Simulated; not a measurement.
**Mg_i (void) in SnO2 (P4_2/mnm), charge 0**

How does the lattice of SnO2 (P4_2/mnm) respond to Mg_i (void) at charge 0, and which states lie at the filling edge? The model is a cell of 72 host atoms with 1 Mg put in.

Main program and level: unnamed code; plane-wave PAW DFT, r2SCAN; relaxation and single points of a defect supercell.

## Step 1: Set-up

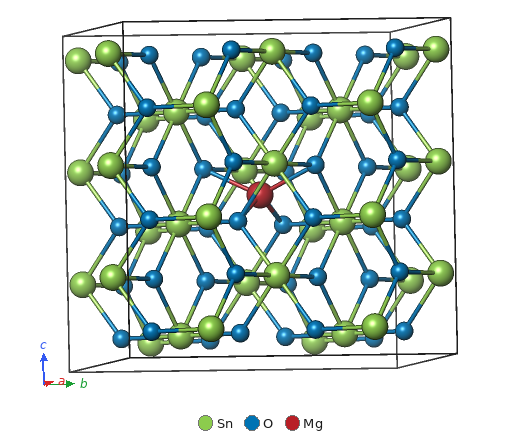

The cell as given, slightly off an axis (tin green, oxygen blue, magnesium red). Some periodic images of atoms are drawn too.

The cell holds 73 atoms: 24 Sn, 48 O and 1 Mg. Its edges and angles: a = 9.516 Å, b = 9.516 Å, c = 9.602 Å, α = 90.0°, β = 90.0°, γ = 90.0°. It derives from SnO2 (space group P4_2/mnm). Nearest the centre at fractional (0.000, 0.250, 0.750): Mg73 at 0.00 Å, O17 at 1.90 Å, O15 at 1.90 Å, O54 at 1.90 Å, O52 at 1.90 Å, Sn32 at 2.51 Å, Sn14 at 2.51 Å, Sn49 at 2.51 Å.

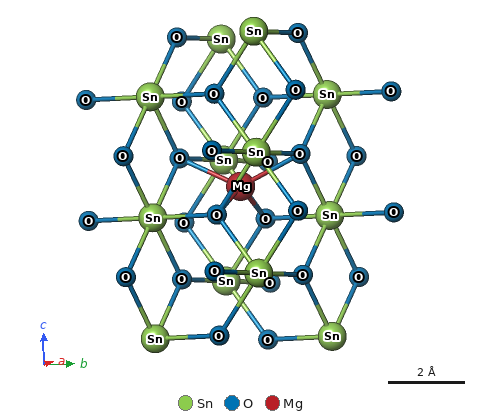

The atoms within 5 Å of the centre.

As a file:

```xyz
73
Lattice="9.5155 0.0000 0.0000 0.0000 9.5155 0.0000 0.0000 0.0000 9.6020" Properties=species:S:1:pos:R:3 pbc="T T T"
Sn    2.3789    2.3789    1.6003
Sn    0.0000    0.0000    0.0000
O     0.9233    3.8345    1.6003
O     3.8345    0.9233    1.6003
O     1.4556    1.4556    0.0000
O     3.3022    3.3022    0.0000
Sn    2.3789    2.3789    4.8010
Sn    0.0000    0.0000    3.2007
O     0.9233    3.8345    4.8010
O     3.8345    0.9233    4.8010
O     1.4556    1.4556    3.2007
O     3.3022    3.3022    3.2007
Sn    2.3789    2.3789    8.0017
Sn    0.0000    0.0000    6.4014
O     0.9233    3.8345    8.0017
O     3.8345    0.9233    8.0017
O     1.4556    1.4556    6.4014
O     3.3022    3.3022    6.4014
Sn    2.3789    7.1366    1.6003
Sn    0.0000    4.7578    0.0000
O     0.9233    8.5922    1.6003
O     3.8345    5.6810    1.6003
O     1.4556    6.2134    0.0000
O     3.3022    8.0599    0.0000
Sn    2.3789    7.1366    4.8010
Sn    0.0000    4.7578    3.2007
O     0.9233    8.5922    4.8010
O     3.8345    5.6810    4.8010
O     1.4556    6.2134    3.2007
O     3.3022    8.0599    3.2007
Sn    2.3789    7.1366    8.0017
Sn    0.0000    4.7578    6.4014
O     0.9233    8.5922    8.0017
O     3.8345    5.6810    8.0017
O     1.4556    6.2134    6.4014
O     3.3022    8.0599    6.4014
Sn    7.1366    2.3789    1.6003
Sn    4.7578    0.0000    0.0000
O     5.6810    3.8345    1.6003
O     8.5922    0.9233    1.6003
O     6.2134    1.4556    0.0000
O     8.0599    3.3022    0.0000
Sn    7.1366    2.3789    4.8010
Sn    4.7578    0.0000    3.2007
O     5.6810    3.8345    4.8010
O     8.5922    0.9233    4.8010
O     6.2134    1.4556    3.2007
O     8.0599    3.3022    3.2007
Sn    7.1366    2.3789    8.0017
Sn    4.7578    0.0000    6.4014
O     5.6810    3.8345    8.0017
O     8.5922    0.9233    8.0017
O     6.2134    1.4556    6.4014
O     8.0599    3.3022    6.4014
Sn    7.1366    7.1366    1.6003
Sn    4.7578    4.7578    0.0000
O     5.6810    8.5922    1.6003
O     8.5922    5.6810    1.6003
O     6.2134    6.2134    0.0000
O     8.0599    8.0599    0.0000
Sn    7.1366    7.1366    4.8010
Sn    4.7578    4.7578    3.2007
O     5.6810    8.5922    4.8010
O     8.5922    5.6810    4.8010
O     6.2134    6.2134    3.2007
O     8.0599    8.0599    3.2007
Sn    7.1366    7.1366    8.0017
Sn    4.7578    4.7578    6.4014
O     5.6810    8.5922    8.0017
O     8.5922    5.6810    8.0017
O     6.2134    6.2134    6.4014
O     8.0599    8.0599    6.4014
Mg    0.0000    2.3789    7.2015
```

Screening for the image-charge correction: ε∞ = (4.60, 4.60, 4.91), ε0 = (13.48, 13.48, 10.42), from a response run on this crystal (DFPT, PBEsol) at that run's own cell.

The cell's shortest repeat is 9.5 Å.

## Step 2: Relaxation, r2SCAN

Each atom starts 0.05 Å or so off its site in a random direction: a symmetric start keeps its symmetry, and would miss off-centre moves and Jahn–Teller distortions. Forces are taken at one point at (¼, ¼, ¼).

q0.relax/input.yaml reads:

```yaml
crystal:
  lattice:
    - [4.75775154, 0.0, 0.0]
    - [0.0, 4.75775154, 0.0]
    - [0.0, 0.0, 3.20068146]
  atoms:
    - { symbol: Sn, position: [0.5, 0.5, 0.5] }
    - { symbol: Sn, position: [0.0, 0.0, 0.0] }
    - { symbol: O, position: [0.19405723, 0.80594277, 0.5] }
    - { symbol: O, position: [0.80594277, 0.19405723, 0.5] }
    - { symbol: O, position: [0.30594277, 0.30594277, 0.0] }
    - { symbol: O, position: [0.69405723, 0.69405723, 0.0] }
  supercell: [2, 2, 3]
  defects: [{ interstitial: { symbol: Mg, position: [0.0, 0.25, 0.75] } }]
basis:
  ecutwfc: 500
  xc_grid: 2
hamiltonian:
  xc: r2scan
  pseudopotentials: { kind: paw, paw: { folder: soft_1 } }
kpoints:
  mp_grid: { grid: [1, 1, 1], shift: [0.25, 0.25, 0.25] }
scf:
  occupations: { method: fixed }
  max_iter: 60
output:
  forces: true
  charged_corrections: { epsilon: [4.6, 4.6, 4.91], static_epsilon: [13.48, 13.48, 10.42] }
relax:
  f_tol: 0.02
  max_steps: 80
  random_displacement: { amplitude: 0.05, seed: 1594 }
checkpoint:
  write: "../q0.relax.run"
  compress: false
  write_wavefunctions: true
  write_every: 100000
```

The run is started by

```console
$ dft run input.yaml --threads 4 --pin off --max-ram 15073MiB --backend cpu --events-out ev --progress --plain --runs-dir out
```

Numbers of over 12 decimals in the logs are rounded to 6 here.

Output:

```text
[... repeated set-up lines and file paths are left out, and long positions are rounded to six places ...]
Engine: dft, aarch64-unknown-linux-gnu
Pseudopotentials: kind: paw
Pseudopotential: Sn, paw, valence charge 14, recommended cutoff 500 eV (meta_gga), soft_1/Sn.paw
Pseudopotential: O, paw, valence charge 6, recommended cutoff 500 eV (meta_gga), soft_1/O.paw
Pseudopotential: Mg, paw, valence charge 10, recommended cutoff 500 eV (meta_gga), soft_1/Mg.paw
Functional definition: r2SCAN
  parameter k0 = 0.174
  parameter k1 = 0.065
  parameter a1 = 4.9479
  exchange = r2scan_x(k0 = k0, k1 = k1, a1 = a1)
  correlation = r2scan_c
Crystal: 73 atoms, lattice volume = 869.415 Å³
Basis set: ecut = 500 eV, 22119 PW (Γ), exchange–correlation on 144×144×144 points (8 copies of the dense FFT grid, shifted against one another)
Bands: 390, of which v1, the nominal top of the filled ones, is band 317 counted from 1 (316 counted from 0)
Symmetry: 1 space group operations
k-points: 1
Non-local potential: Sn, projectors of the file, l = 0: 2, l = 1: 2, l = 2: 2, l = 3: 1
Non-local potential: O, projectors of the file, l = 0: 2, l = 1: 2, l = 2: 1
Non-local potential: Mg, projectors of the file, l = 0: 3, l = 1: 2, l = 2: 1
PAW form: soft (Blöchl's): semilocal exchange-correlation on the pseudo side does not see the compensation charge
PAW frozen core: Sn, regenerated for the run's functional (the file was generated under x = pbe(κ = 0.804, μ = 0.219515), c = pbe(β = 0.066725))
PAW frozen core: O, regenerated for the run's functional (the file was generated under x = pbe(κ = 0.804, μ = 0.219515), c = pbe(β = 0.066725))
PAW frozen core: Mg, regenerated for the run's functional (the file was generated under x = pbe(κ = 0.804, μ = 0.219515), c = pbe(β = 0.066725))
PAW one-centre angular grid: Sn, 590 points (default); XC on 160 Gauss nodes
PAW one-centre angular grid: O, 302 points (default); XC on 160 Gauss nodes
PAW one-centre angular grid: Mg, 302 points (default); XC on 224 Gauss nodes
Initial density: superposition of atomic densities (chi_scale 0.1, normalization cell, long waves kept (reshape's long-wave potential 0.43 eV rms))
Initial wavefunctions: pseudopotential atomic-orbital guess
Functional: x = r2scan, c = r2scan; τ floored in thin density (d = 2e-4 eV/Å³)
SCF iter   1: F=—  HF=-174156.107258 eV  |F-HF|=—  |Δ(HF+E_count)|=         —  Δρ=8.25e-2  dr2=4.92e1  dr2_τ=6.22e0  ethr=3.10e-3  ⟨swp⟩=4.0  Hψ=1250  notcnv=0  defer=70
preconditioner: auto → Resta (q_TF=auto, 2.588 Å⁻¹)  ε∞=3.2  [insulator: Δε(μ)=1.326 eV  Ē_g=21.074 eV  n_scr=250 (ndim 8)  ℏωp=31.5 eV  f_vac=0.000  ε∞_Penn≈3.2]
SCF iter   2: F=—  HF=-174151.175845 eV  |F-HF|=—  |Δ(HF+E_count)|=    4.93e0  Δρ=4.03e-2  dr2=8.21e0  dr2_τ=7.41e-1  ethr=3.10e-3  ⟨swp⟩=2.0  Hψ=743  notcnv=0  defer=70
SCF iter   3: F=—  HF=-174152.615776 eV  |F-HF|=—  |Δ(HF+E_count)|=    1.44e0  Δρ=1.28e-2  dr2=1.18e0  dr2_τ=8.99e-2  ethr=1.29e-3  ⟨swp⟩=3.0  Hψ=641  notcnv=0  defer=70
SCF iter   4: F=—  HF=-174152.708253 eV  |F-HF|=—  |Δ(HF+E_count)|=   9.25e-2  Δρ=2.94e-3  dr2=3.96e-2  dr2_τ=6.51e-3  ethr=1.86e-4  ⟨swp⟩=3.0  Hψ=742  notcnv=0  defer=71
SCF iter   5: F=—  HF=-174152.722671 eV  |F-HF|=—  |Δ(HF+E_count)|=   1.44e-2  Δρ=8.22e-4  dr2=3.82e-3  dr2_τ=4.92e-4  ethr=6.25e-6  ⟨swp⟩=2.0  Hψ=495  notcnv=0  defer=71
SCF iter   6: F=—  HF=-174152.724885 eV  |F-HF|=—  |Δ(HF+E_count)|=   2.21e-3  Δρ=3.99e-4  dr2=9.77e-4  dr2_τ=1.22e-4  ethr=6.02e-7  ⟨swp⟩=2.0  Hψ=636  notcnv=0  defer=71
SCF iter   7: F=—  HF=-174152.724874 eV  |F-HF|=—  |Δ(HF+E_count)|=   1.07e-5  Δρ=5.93e-5  dr2=2.46e-5  dr2_τ=2.79e-6  ethr=1.54e-7  ⟨swp⟩=2.0  Hψ=634  notcnv=0  defer=71
SCF iter   8: F=-174152.724877 eV  HF=-174152.724879 eV  |F-HF|=2.81e-6  |Δ(HF+E_count)|=   4.86e-6  Δρ=2.92e-5  dr2=5.58e-6  dr2_τ=7.36e-7  ethr=1.58e-9  ⟨swp⟩=4.0  Hψ=1341  notcnv=0
SCF 1 converged in 8 iterations: F = -174152.724877 eV  dr2 = 5.58e-6
  greatest PAW one-centre occupation: 1.000 electrons in one spin orbital (limit 2), on the Mg atom at site 72 (counted from 0), in its partial waves of l = 0
relax step   1: F+E_penalty+E_count = -174152.72487652 eV  Δ(F+E_penalty+E_count) = +0.000e0 eV  max|allowed force component| = 6.377e0 eV/Å  Δτ_max = 0.0000 Å  (8 SCF iters, dr2 threshold 1.00e-5 eV, accepted)
[... the SCF cycles and remarks between the steps are left out from here to the last step ...]
relax step   2: F+E_penalty+E_count = -174156.40820423 eV  Δ(F+E_penalty+E_count) = -3.683e0 eV  max|allowed force component| = 1.053e0 eV/Å  Δτ_max = 0.1995 Å  (7 SCF iters, dr2 threshold 1.00e-4 eV, accepted)
relax step   3: F+E_penalty+E_count = -174156.80827423 eV  Δ(F+E_penalty+E_count) = -4.001e-1 eV  max|allowed force component| = 6.978e-1 eV/Å  Δτ_max = 0.2000 Å  (6 SCF iters, dr2 threshold 6.93e-5 eV, accepted)
relax step   4: F+E_penalty+E_count = -174156.99842204 eV  Δ(F+E_penalty+E_count) = -1.901e-1 eV  max|allowed force component| = 5.809e-1 eV/Å  Δτ_max = 0.1458 Å  (6 SCF iters, dr2 threshold 3.04e-5 eV, accepted)
relax step   5: F+E_penalty+E_count = -174157.13016831 eV  Δ(F+E_penalty+E_count) = -1.317e-1 eV  max|allowed force component| = 4.697e-1 eV/Å  Δτ_max = 0.2000 Å  (6 SCF iters, dr2 threshold 1.00e-4 eV, accepted)
relax step   6: F+E_penalty+E_count = -174157.19480714 eV  Δ(F+E_penalty+E_count) = -6.464e-2 eV  max|allowed force component| = 1.955e-2 eV/Å  Δτ_max = 0.1862 Å  (6 SCF iters, dr2 threshold 1.00e-4 eV, accepted)
iter 1 solved again at ethr=2.04e-9 eV; its pass at ethr=3.10e-3 eV (dr2=1.29e-5 eV) is discarded
SCF iter   1: F=—  HF=-174157.194814 eV  |F-HF|=—  |Δ(HF+E_count)|=         —  Δρ=4.43e-5  dr2=1.29e-5  dr2_τ=1.56e-6  ethr=2.04e-9  ⟨swp⟩=1.0  Hψ=978  notcnv=0  defer=70
SCF iter   2: F=—  HF=-174157.194813 eV  |F-HF|=—  |Δ(HF+E_count)|=   9.64e-7  Δρ=1.40e-5  dr2=1.39e-6  dr2_τ=3.44e-7  ethr=2.04e-9  ⟨swp⟩=2.0  Hψ=513  notcnv=0  defer=70
SCF iter   3: F=—  HF=-174157.194813 eV  |F-HF|=—  |Δ(HF+E_count)|=   5.03e-7  Δρ=8.19e-6  dr2=5.07e-7  dr2_τ=3.07e-8  ethr=2.18e-10  ⟨swp⟩=2.0  Hψ=638  notcnv=0  defer=70
SCF iter   4: F=-174157.194814 eV  HF=-174157.194814 eV  |F-HF|=4.31e-9  |Δ(HF+E_count)|=   3.64e-7  Δρ=3.26e-6  dr2=8.23e-8  dr2_τ=6.17e-9  ethr=1.58e-11  ⟨swp⟩=2.0  Hψ=1348  notcnv=0
SCF 7 converged in 4 iterations: F = -174157.194814 eV  dr2 = 8.23e-8
relax step   7: F+E_penalty+E_count = -174157.19481369 eV  Δ(F+E_penalty+E_count) = -6.548e-6 eV  max|allowed force component| = 1.928e-2 eV/Å  Δτ_max = 0.0000 Å  (4 SCF iters, accepted)
NSCF: frozen V_eff on 1 k-points
the band table was solved once a step of the walk had ended and its energy, with any forces and stress, was formed, with the checks that follow a solve (1681 applications of the Hamiltonian). They found nothing against the state; [...]
iter 1 solved again at ethr=1.29e-11 eV; its pass at ethr=3.10e-3 eV (dr2=8.17e-8 eV) is discarded
SCF iter   1: F=—  HF=-174157.194814 eV  |F-HF|=—  |Δ(HF+E_count)|=         —  Δρ=3.27e-6  dr2=8.24e-8  dr2_τ=6.19e-9  ethr=1.29e-11  ⟨swp⟩=1.0  Hψ=1084  notcnv=0
SCF iter   2: F=-174157.194814 eV  HF=-174157.194814 eV  |F-HF|=1.15e-8  |Δ(HF+E_count)|=   1.02e-8  Δρ=1.58e-6  dr2=2.25e-8  dr2_τ=1.94e-9  ethr=1.29e-11  ⟨swp⟩=4.0  Hψ=1106  notcnv=0
SCF 8 converged in 2 iterations: F = -174157.194814 eV  dr2 = 2.25e-8
NSCF: frozen V_eff on 1 k-points
the band table was solved once a step of the walk had ended and its energy, with any forces and stress, was formed, with the checks that follow a solve (1235 applications of the Hamiltonian). They found nothing against the state; [...]
SCF converged after 2 iterations
Free energy (F): -174157.194814 eV
Harris-Foulkes:  -174157.194814 eV  (|F-HF|=1.15e-8)
Internal energy: -174157.194814 eV  (E = F + TS)
E sigma→0 (E₀):  -174157.194814 eV
Fermi energy:    11.916548 eV
--- Per-component energies (eV) ---
  E_band       = -2091.675076
  E_kinetic    = 12354.961459
  E_local      = -39510.905031  (includes V_loc(G=0)·N_el)
  E_nonlocal   = 6172.023029
  E_hartree    = 17909.289852
  E_xc         = -6195.599120
  E_vxc        = -6969.311603  (∫ρ·V_xc dr)
  E_paw        = -113817.932236  (= ΣΔE_a)
  E_vpaw       = -10393.943644  (= ΣTr[D̂ρ^β])
  E_aug_tail   = 0.015032  (compensation charges beyond the density's cutoff)
  E_vtau       = 436.906227  (kinetic-family band-sum trace: ∫τ·v_τ [+ j·A + Jᵃ·Aᵃ] dr)
  E_ewald      = -51085.136124
  E_core_change = 16.088327  (= ΣΔE_core)
  E_smearing   = -0.000000  (= −TS)
  E_closure    = 0.000000  (closes the sum)
  Σ components = -174157.194814   (vs F -174157.194814, Δ=0.00e0)
--- Forces (eV/Å), atoms counted from 1 ---
  atom   1  Sn    -0.00498274    -0.00152697    -0.00018070
  atom   2  Sn     0.00350141    -0.00196297     0.00380298
  [... 10 atoms left out ...]
  atom  13  Sn    -0.00469234    -0.00922088    -0.00649041
  atom  14  Sn     0.00215312    -0.00187145     0.00010553
  atom  15  O      0.00008294    -0.01137308    -0.00101830
  [... 1 atom left out ...]
  atom  17  O      0.01700885    -0.00778523    -0.00684747
  [... 14 atoms left out ...]
  atom  32  Sn    -0.00490109     0.00164101     0.00018744
  [... 9 atoms left out ...]
  atom  42  O     -0.00646415    -0.00029220     0.00827021
  [... 6 atoms left out ...]
  atom  49  Sn     0.00560575     0.00833814    -0.00171818
  [... 2 atoms left out ...]
  atom  52  O     -0.00007162     0.00998529     0.00383113
  [... 1 atom left out ...]
  atom  54  O     -0.01926417     0.01445658     0.00050041
  [... 18 atoms left out ...]
  atom  73  Mg    -0.00026617    -0.00454782    -0.01740401
  max |Σ_I F_I| component: 1.82e-3 eV/Å
--- Band table (eV) ---
  k-point 0: bands = ["-66.4728", "-31.6632", "-31.5776", "-31.5742", [... 382 left out ...] "21.0641", "21.1299", "21.1958", "21.3332"]
--- Relaxed structure (7 steps of the walk, 7 accepted, 0 SCFs on fresh bases) ---
  F+E_penalty+E_count = -174157.19481369 eV   max|allowed force component| = 1.928e-2 eV/Å
  atoms:
    - { symbol: Sn, position: [0.249918, 0.249137, 0.167652] }
    - { symbol: Sn, position: [-0.000870, 0.005607, 0.000550] }
    [... 10 atoms left out ...]
    - { symbol: Sn, position: [0.260453, 0.252060, 0.837062] }
    - { symbol: Sn, position: [0.008852, -0.030030, 0.667698] }
    - { symbol: O, position: [0.084335, 0.391228, 0.818609] }
    [... 1 atom left out ...]
    - { symbol: O, position: [0.165766, 0.139657, 0.667498] }
    [... 14 atoms left out ...]
    - { symbol: Sn, position: [-0.009633, 0.531217, 0.667632] }
    [... 9 atoms left out ...]
    - { symbol: O, position: [0.844157, 0.347273, -0.001272] }
    [... 6 atoms left out ...]
    - { symbol: Sn, position: [0.738848, 0.249137, 0.837039] }
    [... 2 atoms left out ...]
    - { symbol: O, position: [0.914927, 0.109920, 0.818589] }
    [... 1 atom left out ...]
    - { symbol: O, position: [0.833467, 0.361443, 0.668245] }
    [... 18 atoms left out ...]
    - { symbol: Mg, position: [-0.000357, 0.250614, 0.668572] }
```

Run time: 4 min. Hardware: 4 threads of Arm Neoverse V1, shared host; peak memory 2.7 GiB.

Relaxation path:

```csv
step,energy less that of the first step (eV),largest force component (eV/Å)
1,0.0000,6.3767
2,-3.6833,1.0531
3,-4.0834,0.6978
4,-4.2735,0.5809
5,-4.4053,0.4697
6,-4.4699,0.0196
7,-4.4699,0.0193
```

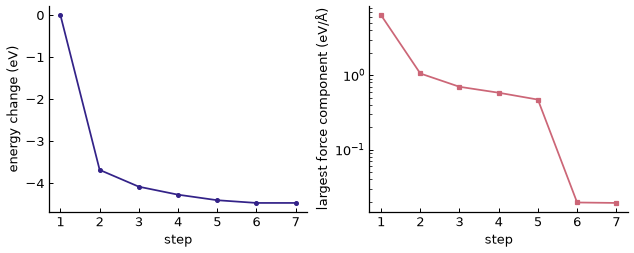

Energy and largest force along the relaxation.

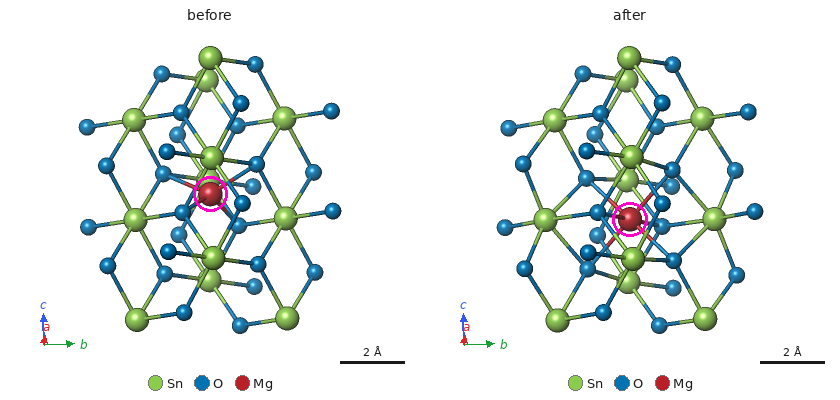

Before and after: the atoms that start within 5 Å of the centre. Mg73, which moves most, is ringed if it is among them.

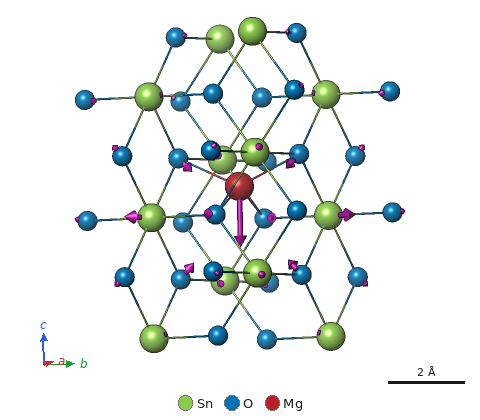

Displacements in the relaxation from the typed sites near the centre, exaggerated, the mean shift taken out; the longest in the cell stands for 0.78 Å.

The atoms that moved most (Å, from the sites as typed, ahead of the random displacement, the mean shift of all atoms taken out):

```csv
atom,dx,dy,dz,length
Mg73,0.000,0.000,-0.781,0.781
Sn32,-0.088,0.292,0.010,0.305
Sn14,0.088,-0.291,0.011,0.304
O9,-0.120,-0.118,0.164,0.235
O46,0.119,0.118,0.164,0.235
O52,0.117,0.117,-0.140,0.217
O15,-0.117,-0.117,-0.140,0.217
O17,0.125,-0.132,0.009,0.182
```

The largest force component ends at 0.0193 eV/Å, within the tolerance of 0.02 eV/Å. The energy fell by 4.47 eV, counted from the randomly displaced start.

Neighbours of Mg73 at the end:

```csv
atom,distance (Å)
O54,1.901
O17,1.901
O15,2.125
O52,2.125
O9,2.133
O46,2.134
Sn32,2.672
Sn14,2.672
```

[end of part 1 of 2]

[Logs are printed without paths, hosts, clocks, repeated set-up lines and the standing remarks that a program may print on its own settings, such as how far it seeks lower states.]

[Hosts, paths, dates, database ids (printed as entryN), source tags and the programs' standing remarks are cut or masked in the printed files.]

[A defect's name tells the site on which it was built; relaxed atoms can leave that site.]

[For some hosts the program warned that the k-mesh of the response run may be too coarse for force constants and the static dielectric constant; such warnings are not shown here.]
